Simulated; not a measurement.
## Sb_Ga in GaN (P6_3mc), charge +2

One charge state (+2) of a substitutional impurity in GaN (P6_3mc), run in a cell of 72 host atoms with 1 Ga taken out and 1 Sb put in.

Calculated with an electronic-structure code; plane-wave PAW DFT, r2SCAN; relaxation and single points of a defect supercell at fixed charge in a uniform background.

## Step 1: Set-up

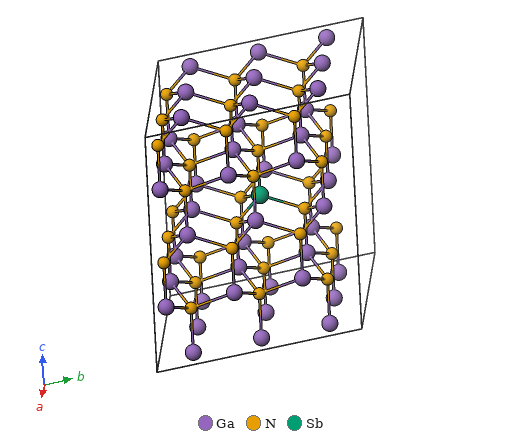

The cell as given, slightly off an axis (gallium purple, nitrogen orange, antimony teal). Some periodic images of atoms are drawn too.

The cell holds 72 atoms: 35 Ga, 36 N and 1 Sb. Its edges and angles: a = 9.550 Å, b = 9.550 Å, c = 10.368 Å, α = 90.0°, β = 90.0°, γ = 120.0°. It derives from GaN (space group P6_3mc). Nearest the centre at fractional (0.444, 0.556, 0.500): Sb34 at 0.00 Å, N11 at 1.95 Å, N43 at 1.95 Å, N35 at 1.95 Å, N40 at 1.95 Å, Ga9 at 3.18 Å, Ga13 at 3.18 Å, Ga41 at 3.18 Å. The cell carries charge +2.

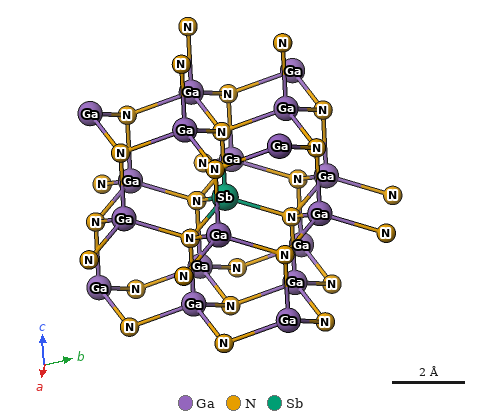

The atoms within 5 Å of the centre.

Structure file:

```xyz
72
Lattice="9.5498 0.0000 0.0000 -4.7749 8.2704 0.0000 0.0000 0.0000 10.3677" Properties=species:S:1:pos:R:3 pbc="T T T"
Ga    1.5916    0.9189    2.5873
Ga    0.0000    1.8379    5.1792
N     1.5916    0.9189    4.5405
N     0.0000    1.8379    1.9486
Ga    1.5916    0.9189    7.7711
Ga    0.0000    1.8379   10.3630
N     1.5916    0.9189    9.7243
N     0.0000    1.8379    7.1324
Ga    0.0000    3.6757    2.5873
Ga   -1.5916    4.5947    5.1792
N     0.0000    3.6757    4.5405
N    -1.5916    4.5947    1.9486
Ga    0.0000    3.6757    7.7711
Ga   -1.5916    4.5947   10.3630
N     0.0000    3.6757    9.7243
N    -1.5916    4.5947    7.1324
Ga   -1.5916    6.4325    2.5873
Ga   -3.1833    7.3515    5.1792
N    -1.5916    6.4325    4.5405
N    -3.1833    7.3515    1.9486
Ga   -1.5916    6.4325    7.7711
Ga   -3.1833    7.3515   10.3630
N    -1.5916    6.4325    9.7243
N    -3.1833    7.3515    7.1324
Ga    4.7749    0.9189    2.5873
Ga    3.1833    1.8379    5.1792
N     4.7749    0.9189    4.5405
N     3.1833    1.8379    1.9486
Ga    4.7749    0.9189    7.7711
Ga    3.1833    1.8379   10.3630
N     4.7749    0.9189    9.7243
N     3.1833    1.8379    7.1324
Ga    3.1833    3.6757    2.5873
Sb    1.5916    4.5947    5.1792
N     3.1833    3.6757    4.5405
N     1.5916    4.5947    1.9486
Ga    3.1833    3.6757    7.7711
Ga    1.5916    4.5947   10.3630
N     3.1833    3.6757    9.7243
N     1.5916    4.5947    7.1324
Ga    1.5916    6.4325    2.5873
Ga    0.0000    7.3515    5.1792
N     1.5916    6.4325    4.5405
N     0.0000    7.3515    1.9486
Ga    1.5916    6.4325    7.7711
Ga    0.0000    7.3515   10.3630
N     1.5916    6.4325    9.7243
N     0.0000    7.3515    7.1324
Ga    7.9582    0.9189    2.5873
Ga    6.3665    1.8379    5.1792
N     7.9582    0.9189    4.5405
N     6.3665    1.8379    1.9486
Ga    7.9582    0.9189    7.7711
Ga    6.3665    1.8379   10.3630
N     7.9582    0.9189    9.7243
N     6.3665    1.8379    7.1324
Ga    6.3665    3.6757    2.5873
Ga    4.7749    4.5947    5.1792
N     6.3665    3.6757    4.5405
N     4.7749    4.5947    1.9486
Ga    6.3665    3.6757    7.7711
Ga    4.7749    4.5947   10.3630
N     6.3665    3.6757    9.7243
N     4.7749    4.5947    7.1324
Ga    4.7749    6.4325    2.5873
Ga    3.1833    7.3515    5.1792
N     4.7749    6.4325    4.5405
N     3.1833    7.3515    1.9486
Ga    4.7749    6.4325    7.7711
Ga    3.1833    7.3515   10.3630
N     4.7749    6.4325    9.7243
N     3.1833    7.3515    7.1324
```

Screening for the image-charge correction: ε∞ = (5.83, 5.83, 6.02), ε0 = (10.10, 10.10, 11.19), computed on the host (DFPT, PBEsol, on the r2SCAN cell), and a cell off the functional's own equilibrium shifts the ionic part.

The cell's shortest repeat is 9.5 Å.

## Step 2: Relaxation, r2SCAN

Random displacements of about 0.05 Å break the site symmetry at the start, so that the relaxation can reach a distorted minimum if there is one. Forces are taken at one point at (¼, ¼, ¼). The cell holds 2 electrons fewer than the neutral one, with a uniform background that keeps it neutral on the whole.

Contents of qp2.relax/input.yaml:

```yaml
crystal:
  lattice:
    - [3.18327254, 0.0, 0.0]
    - [-1.59163627, 2.75679489, 0.0]
    - [0.0, 0.0, 5.18383161]
  atoms:
    - { symbol: Ga, position: [0.66666667, 0.33333333, 0.49910624] }
    - { symbol: Ga, position: [0.33333333, 0.66666667, 0.99910624] }
    - { symbol: "N", position: [0.66666667, 0.33333333, 0.87589376] }
    - { symbol: "N", position: [0.33333333, 0.66666667, 0.37589376] }
  supercell: [3, 3, 2]
  defects: [{ substitution: { at: 33, symbol: Sb } }]
total_charge: 2
basis:
  ecutwfc: 500
  xc_grid: 2
hamiltonian:
  xc: r2scan
  pseudopotentials: { kind: paw, paw: { folder: soft_1 } }
kpoints:
  mp_grid: { grid: [1, 1, 1], shift: [0.25, 0.25, 0.25] }
scf:
  occupations: { method: fixed }
  max_iter: 60
output:
  forces: true
  charged_corrections: { epsilon: [5.83, 5.83, 6.02], static_epsilon: [10.1, 10.1, 11.19] }
relax:
  f_tol: 0.02
  max_steps: 80
  random_displacement: { amplitude: 0.05, seed: 9493 }
checkpoint:
  write: "../qp2.relax.run"
  compress: false
  write_wavefunctions: true
  write_every: 100000
```

Run with:

```sh
$ dft run input.yaml --threads 4 --pin off --max-ram 15073MiB --backend cpu --events-out ev --progress --plain --runs-dir out
```

Numbers of over 12 decimals in the logs are rounded to 6 here.

The program printed:

```text
[... repeated set-up lines and file paths are left out, and long positions are rounded to six places ...]
Engine: dft, aarch64-unknown-linux-gnu
Pseudopotentials: kind: paw
Pseudopotential: Ga, paw, valence charge 13, recommended cutoff 500 eV (meta_gga), soft_1/Ga.paw
Pseudopotential: N, paw, valence charge 5, recommended cutoff 500 eV (meta_gga), soft_1/N.paw
Pseudopotential: Sb, paw, valence charge 15, recommended cutoff 500 eV (meta_gga), soft_1/Sb.paw
Functional definition: r2SCAN
  parameter k0 = 0.174
  parameter k1 = 0.065
  parameter a1 = 4.9479
  exchange = r2scan_x(k0 = k0, k1 = k1, a1 = a1)
  correlation = r2scan_c
Crystal: 72 atoms, lattice volume = 818.845 Å³
Basis set: ecut = 500 eV, 20899 PW (Γ), exchange–correlation on 144×144×160 points (8 copies of the dense FFT grid, shifted against one another)
Bands: 396, of which v1, the nominal top of the filled ones, is band 324 counted from 1 (323 counted from 0)
Symmetry: 1 space group operations
k-points: 1
Non-local potential: Ga, projectors of the file, l = 0: 2, l = 1: 2, l = 2: 3, l = 3: 1
Non-local potential: N, projectors of the file, l = 0: 2, l = 1: 2, l = 2: 1
Non-local potential: Sb, projectors of the file, l = 0: 2, l = 1: 2, l = 2: 2, l = 3: 1
PAW form: soft (Blöchl's): semilocal exchange-correlation on the pseudo side does not see the compensation charge
PAW frozen core: Ga, regenerated for the run's functional (the file was generated under x = pbe(κ = 0.804, μ = 0.219515), c = pbe(β = 0.066725))
PAW frozen core: N, regenerated for the run's functional (the file was generated under x = pbe(κ = 0.804, μ = 0.219515), c = pbe(β = 0.066725))
PAW frozen core: Sb, regenerated for the run's functional (the file was generated under x = pbe(κ = 0.804, μ = 0.219515), c = pbe(β = 0.066725))
PAW one-centre angular grid: Ga, 590 points (default); XC on 160 Gauss nodes
PAW one-centre angular grid: N, 302 points (default); XC on 160 Gauss nodes
PAW one-centre angular grid: Sb, 590 points (default); XC on 160 Gauss nodes
Initial density: superposition of atomic densities (chi_scale 0.1, normalization cell, long waves kept (reshape's long-wave potential 0.08 eV rms))
Initial wavefunctions: pseudopotential atomic-orbital guess
Functional: x = r2scan, c = r2scan; τ floored in thin density (d = 2e-4 eV/Å³)
SCF iter   1: F=—  HF=-153101.783085 eV  |F-HF|=—  |Δ(HF+E_count)|=         —  Δρ=1.26e-1  dr2=1.05e2  dr2_τ=1.03e1  ethr=3.10e-3  ⟨swp⟩=5.0  Hψ=1046  notcnv=0  defer=68
preconditioner: auto → Resta (q_TF=auto, 2.624 Å⁻¹)  ε∞=4.2  [insulator: Δε(μ)=4.474 eV  Ē_g=18.352 eV  n_scr=236 (ndim 8)  ℏωp=33.0 eV  f_vac=0.000  ε∞_Penn≈4.2]
SCF iter   2: F=—  HF=-153077.389785 eV  |F-HF|=—  |Δ(HF+E_count)|=    2.44e1  Δρ=5.44e-2  dr2=1.51e1  dr2_τ=1.42e0  ethr=3.10e-3  ⟨swp⟩=3.0  Hψ=759  notcnv=0  defer=70
SCF iter   3: F=—  HF=-153077.560984 eV  |F-HF|=—  |Δ(HF+E_count)|=   1.71e-1  Δρ=1.84e-2  dr2=2.32e0  dr2_τ=1.53e-1  ethr=2.33e-3  ⟨swp⟩=3.0  Hψ=437  notcnv=0  defer=70
SCF iter   4: F=—  HF=-153077.366160 eV  |F-HF|=—  |Δ(HF+E_count)|=   1.95e-1  Δρ=4.58e-3  dr2=1.05e-1  dr2_τ=4.37e-3  ethr=3.59e-4  ⟨swp⟩=4.0  Hψ=652  notcnv=0  defer=70
SCF iter   5: F=—  HF=-153077.428477 eV  |F-HF|=—  |Δ(HF+E_count)|=   6.23e-2  Δρ=1.46e-3  dr2=1.88e-2  dr2_τ=1.94e-3  ethr=1.61e-5  ⟨swp⟩=3.0  Hψ=755  notcnv=0  defer=70
SCF iter   6: F=—  HF=-153077.420522 eV  |F-HF|=—  |Δ(HF+E_count)|=   7.96e-3  Δρ=4.33e-4  dr2=1.82e-3  dr2_τ=9.08e-5  ethr=2.90e-6  ⟨swp⟩=3.0  Hψ=651  notcnv=0  defer=70
SCF iter   7: F=—  HF=-153077.421384 eV  |F-HF|=—  |Δ(HF+E_count)|=   8.62e-4  Δρ=1.80e-4  dr2=2.67e-4  dr2_τ=2.73e-5  ethr=2.81e-7  ⟨swp⟩=2.0  Hψ=722  notcnv=0  defer=70
SCF iter   8: F=—  HF=-153077.421370 eV  |F-HF|=—  |Δ(HF+E_count)|=   1.37e-5  Δρ=6.41e-5  dr2=3.32e-5  dr2_τ=2.20e-6  ethr=4.13e-8  ⟨swp⟩=2.0  Hψ=647  notcnv=0  defer=70
SCF iter   9: F=-153077.421373 eV  HF=-153077.421375 eV  |F-HF|=2.13e-6  |Δ(HF+E_count)|=   4.32e-6  Δρ=2.16e-5  dr2=4.04e-6  dr2_τ=3.45e-7  ethr=1.54e-9  ⟨swp⟩=4.0  Hψ=1328  notcnv=0
SCF 1 converged in 9 iterations: F = -153077.421373 eV  dr2 = 4.04e-6
  greatest PAW one-centre occupation: 0.996 electrons in one spin orbital (limit 2), on the Sb atom at site 33 (counted from 0), in its partial waves of l = 2
relax step   1: F+E_penalty+E_count = -153077.42137257 eV  Δ(F+E_penalty+E_count) = +0.000e0 eV  max|allowed force component| = 2.551e0 eV/Å  Δτ_max = 0.0000 Å  (9 SCF iters, dr2 threshold 1.00e-5 eV, accepted)
[... the SCF cycles and remarks between the steps are left out from here to the last step ...]
relax step   2: F+E_penalty+E_count = -153079.28681193 eV  Δ(F+E_penalty+E_count) = -1.865e0 eV  max|allowed force component| = 9.352e-1 eV/Å  Δτ_max = 0.0985 Å  (7 SCF iters, dr2 threshold 1.00e-4 eV, accepted)
relax step   3: F+E_penalty+E_count = -153079.78485720 eV  Δ(F+E_penalty+E_count) = -4.980e-1 eV  max|allowed force component| = 2.066e-1 eV/Å  Δτ_max = 0.0632 Å  (6 SCF iters, dr2 threshold 5.47e-5 eV, accepted)
relax step   4: F+E_penalty+E_count = -153079.79292279 eV  Δ(F+E_penalty+E_count) = -8.066e-3 eV  max|allowed force component| = 2.296e-2 eV/Å  Δτ_max = 0.0086 Å  (6 SCF iters, dr2 threshold 2.67e-6 eV, accepted)
relax step   5: F+E_penalty+E_count = -153079.79112781 eV  Δ(F+E_penalty+E_count) = +1.795e-3 eV  max|allowed force component| = 5.009e-2 eV/Å  Δτ_max = 0.0062 Å  (6 SCF iters, rejected (line search))
SCF iter   1: F=—  HF=-153079.789489 eV  |F-HF|=—  |Δ(HF+E_count)|=         —  Δρ=1.31e-3  dr2=4.68e-3  dr2_τ=1.32e-2  ethr=7.37e-6  ⟨swp⟩=5.0  Hψ=932  notcnv=0  defer=70
SCF iter   2: F=—  HF=-153079.792548 eV  |F-HF|=—  |Δ(HF+E_count)|=   3.06e-3  Δρ=6.79e-4  dr2=1.24e-3  dr2_τ=2.20e-5  ethr=7.22e-7  ⟨swp⟩=2.0  Hψ=753  notcnv=0  defer=70
SCF iter   3: F=—  HF=-153079.792628 eV  |F-HF|=—  |Δ(HF+E_count)|=   7.99e-5  Δρ=9.15e-5  dr2=5.62e-5  dr2_τ=8.44e-6  ethr=1.91e-7  ⟨swp⟩=2.0  Hψ=652  notcnv=0  defer=70
SCF iter   4: F=—  HF=-153079.793167 eV  |F-HF|=—  |Δ(HF+E_count)|=   5.39e-4  Δρ=4.97e-5  dr2=1.90e-5  dr2_τ=2.96e-6  ethr=8.67e-9  ⟨swp⟩=2.0  Hψ=652  notcnv=0  defer=63
SCF iter   5: F=—  HF=-153079.793165 eV  |F-HF|=—  |Δ(HF+E_count)|=   1.18e-6  Δρ=1.44e-5  dr2=1.51e-6  dr2_τ=8.99e-8  ethr=2.93e-9  ⟨swp⟩=2.0  Hψ=652  notcnv=0  defer=63
SCF iter   6: F=-153079.793166 eV  HF=-153079.793166 eV  |F-HF|=2.99e-8  |Δ(HF+E_count)|=   3.72e-7  Δρ=3.39e-6  dr2=5.75e-8  dr2_τ=3.95e-9  ethr=1.54e-11  ⟨swp⟩=3.0  Hψ=1596  notcnv=0
SCF 6 converged in 6 iterations: F = -153079.793166 eV  dr2 = 5.75e-8
relax step   6: F+E_penalty+E_count = -153079.79316581 eV  Δ(F+E_penalty+E_count) = -2.430e-4 eV  max|allowed force component| = 5.672e-3 eV/Å  Δτ_max = 0.0020 Å  (6 SCF iters, accepted)
NSCF: frozen V_eff on 1 k-points
the band table was solved once a step of the walk had ended and its energy, with any forces and stress, was formed, with the checks that follow a solve (1553 applications of the Hamiltonian). They found nothing against the state; [...]
iter 1 solved again at ethr=8.82e-12 eV; its pass at ethr=3.10e-3 eV (dr2=5.71e-8 eV) is discarded
SCF iter   1: F=—  HF=-153079.793166 eV  |F-HF|=—  |Δ(HF+E_count)|=         —  Δρ=3.39e-6  dr2=5.75e-8  dr2_τ=3.95e-9  ethr=8.82e-12  ⟨swp⟩=1.0  Hψ=1101  notcnv=0
SCF iter   2: F=-153079.793166 eV  HF=-153079.793166 eV  |F-HF|=2.76e-8  |Δ(HF+E_count)|=   3.84e-8  Δρ=2.01e-6  dr2=2.00e-8  dr2_τ=6.80e-10  ethr=8.82e-12  ⟨swp⟩=4.0  Hψ=1086  notcnv=0
SCF 7 converged in 2 iterations: F = -153079.793166 eV  dr2 = 2.00e-8
NSCF: frozen V_eff on 1 k-points
the band table was solved once a step of the walk had ended and its energy, with any forces and stress, was formed, with the checks that follow a solve (1129 applications of the Hamiltonian). They found nothing against the state; [...]
SCF converged after 2 iterations
Free energy (F): -153079.793166 eV
Harris-Foulkes:  -153079.793166 eV  (|F-HF|=2.76e-8)
Internal energy: -153079.793166 eV  (E = F + TS)
E sigma→0 (E₀):  -153079.793166 eV
Fermi energy:    9.371171 eV
--- Per-component energies (eV) ---
  E_band       = -580.234489
  E_kinetic    = 8686.069344
  E_local      = -50891.178414  (includes V_loc(G=0)·N_el)
  E_nonlocal   = -1428.266183
  E_hartree    = 32026.726131
  E_xc         = -4186.607746
  E_vxc        = -5053.201318  (∫ρ·V_xc dr)
  E_paw        = -79650.950542  (= ΣΔE_a)
  E_vpaw       = -16222.581367  (= ΣTr[D̂ρ^β])
  E_aug_tail   = 0.000918  (compensation charges beyond the density's cutoff)
  E_vtau       = 275.470829  (kinetic-family band-sum trace: ∫τ·v_τ [+ j·A + Jᵃ·Aᵃ] dr)
  E_ewald      = -57612.171111
  E_core_change = -23.415563  (= ΣΔE_core)
  E_smearing   = -0.000000  (= −TS)
  E_closure    = 0.000000  (closes the sum)
  E_deformation_potential = 36.556782  (in the stress; not in F)
  Σ components = -153079.793166   (vs F -153079.793166, Δ=0.00e0)
--- Forces (eV/Å), atoms counted from 1 ---
  atom   1  Ga    -0.00189365     0.00123204    -0.00131801
  atom   2  Ga     0.00041188    -0.00111855     0.00184854
  [... 6 atoms left out ...]
  atom   9  Ga     0.00072812    -0.00205409     0.00385757
  [... 1 atom left out ...]
  atom  11  N      0.00174785     0.00120807     0.00136573
  [... 1 atom left out ...]
  atom  13  Ga     0.00106191     0.00082229    -0.00243601
  [... 19 atoms left out ...]
  atom  33  Ga    -0.00090106    -0.00046671     0.00055970
  atom  34  Sb    -0.00570751     0.00265452    -0.00111600
  atom  35  N     -0.00232743     0.00276046     0.00293865
  [... 4 atoms left out ...]
  atom  40  N     -0.00041327    -0.00212279    -0.00535783
  atom  41  Ga    -0.00152204    -0.00119790     0.00502399
  [... 1 atom left out ...]
  atom  43  N     -0.00032839    -0.00024452     0.00104251
  [... 1 atom left out ...]
  atom  45  Ga    -0.00222372     0.00357671    -0.00198946
  [... 27 atoms left out ...]
  max |Σ_I F_I| component: 7.51e-3 eV/Å
--- Charged-cell corrections in eV (Makov–Payne, q = +2.000 e, ε = [10.100, 10.100, 11.190]) ---
  F (periodic)     = -153079.793166  (uncorrected; the corrections below are reported, never added to it)
  E_corr1          = +0.839508  (monopole, q²α_M/2ε̄L, of the cell on which ε is isotropic)
  F Makov-Payne    = -153078.953658  (F + E_corr1; no measured alignment; for a localised charge, not one spread in a band: unchecked)
  no potential alignment in this run, which stands beside a crystal: run the host's input off dft write-host-input, and read the two finished runs by dft place-levels (neither reads a slab, a wire or a sheet, whose cell leaves a vacuum)
--- Band table (eV) ---
  k-point 0: bands = ["-20.8929", "-20.8895", "-20.8870", "-20.7713", [... 388 left out ...] "18.6914", "18.7492", "18.8471", "18.9788"]
--- Relaxed structure (6 steps of the walk, 5 accepted, 0 SCFs on fresh bases) ---
  F+E_penalty+E_count = -153079.79316581 eV   max|allowed force component| = 5.672e-3 eV/Å
  atoms:
    - { symbol: Ga, position: [0.222845, 0.110441, 0.249382] }
    - { symbol: Ga, position: [0.106903, 0.215030, 0.502022] }
    [... 6 atoms left out ...]
    - { symbol: Ga, position: [0.220178, 0.442941, 0.242196] }
    [... 1 atom left out ...]
    - { symbol: N, position: [0.217198, 0.441664, 0.436786] }
    [... 1 atom left out ...]
    - { symbol: Ga, position: [0.215737, 0.440699, 0.754415] }
    [... 19 atoms left out ...]
    - { symbol: Ga, position: [0.557986, 0.443144, 0.242312] }
    - { symbol: Sb, position: [0.444935, 0.556194, 0.499229] }
    - { symbol: N, position: [0.558649, 0.442438, 0.436817] }
    [... 4 atoms left out ...]
    - { symbol: N, position: [0.445382, 0.555740, 0.692224] }
    - { symbol: Ga, position: [0.558217, 0.780957, 0.242185] }
    [... 1 atom left out ...]
    - { symbol: N, position: [0.559452, 0.783891, 0.436782] }
    [... 1 atom left out ...]
    - { symbol: Ga, position: [0.560433, 0.785354, 0.754407] }
    [... 27 atoms left out ...]
```

It took 3.5 min on 4 threads of Arm Neoverse V1, shared host; peak memory 2.8 GiB; 14 min of CPU time.

The steps of the relaxation:

```tsv
step	energy less that of the first step (eV)	largest force component (eV/Å)
1	0.0000	2.5513
2	-1.8654	0.9352
3	-2.3635	0.2066
4	-2.3716	0.0230
5	-2.3698	0.0501
6	-2.3718	0.0057
```

Relaxation step 5 was tried and not accepted.

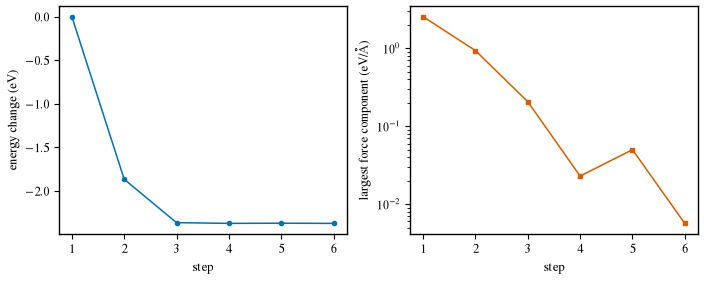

Energy and largest force along the relaxation.

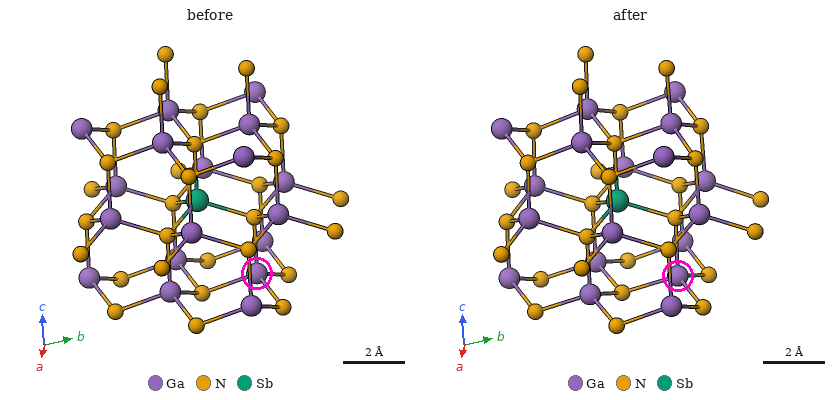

Before and after: the atoms that start within 5 Å of the centre. Ga41, which moves most, is ringed if it is among them.

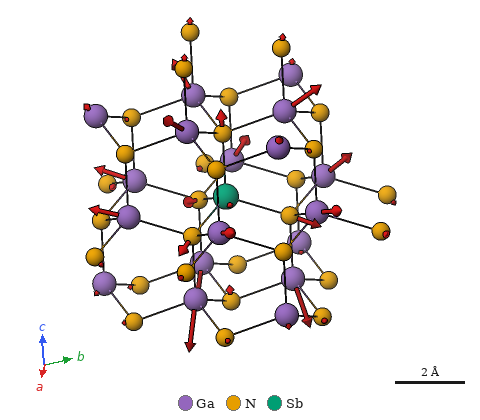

Displacements in the relaxation from the typed sites near the centre, exaggerated, the mean shift taken out; the longest in the cell stands for 0.09 Å.

The atoms that moved most (Å, from the sites as typed, ahead of the random displacement, the mean shift of all atoms taken out):

```tsv
atom	dx	dy	dz	length
Ga41	0.004	0.024	-0.083	0.087
Ga9	-0.019	-0.015	-0.083	0.087
Ga33	0.023	-0.013	-0.082	0.086
Ga37	0.055	-0.032	0.043	0.077
Ga13	-0.051	-0.033	0.043	0.075
Ga45	0.004	0.060	0.043	0.074
Ga42	-0.050	0.042	0.018	0.068
Ga10	-0.062	0.022	0.018	0.068
```

The largest force component ends at 0.0057 eV/Å, within the tolerance of 0.02 eV/Å. The energy fell by 2.37 eV, counted from the randomly displaced start.

Neighbours of Sb34 at the end:

```tsv
atom	distance (Å)
N35	1.989
N43	1.991
N11	1.992
N40	2.001
N36	3.200
Ga42	3.240
Ga10	3.240
Ga26	3.242
Ga58	3.243
Ga2	3.243
Ga66	3.243
Ga9	3.249
Ga41	3.249
Ga45	3.254
Ga33	3.254
Ga13	3.255
```

(Part 1 of 2 ends here.)

[Logs are printed without paths, hosts, clocks, repeated set-up lines and the standing remarks that a program may print on its own settings, such as how far it seeks lower states.]

[Hosts, paths, dates, database ids (printed as entryN), source tags and the programs' standing remarks are cut or masked in the printed files.]

[A defect's name tells the site on which it was built; relaxed atoms can leave that site.]

[For some hosts the program warned that the k-mesh of the response run may be too coarse for force constants and the static dielectric constant; such warnings are not shown here.]
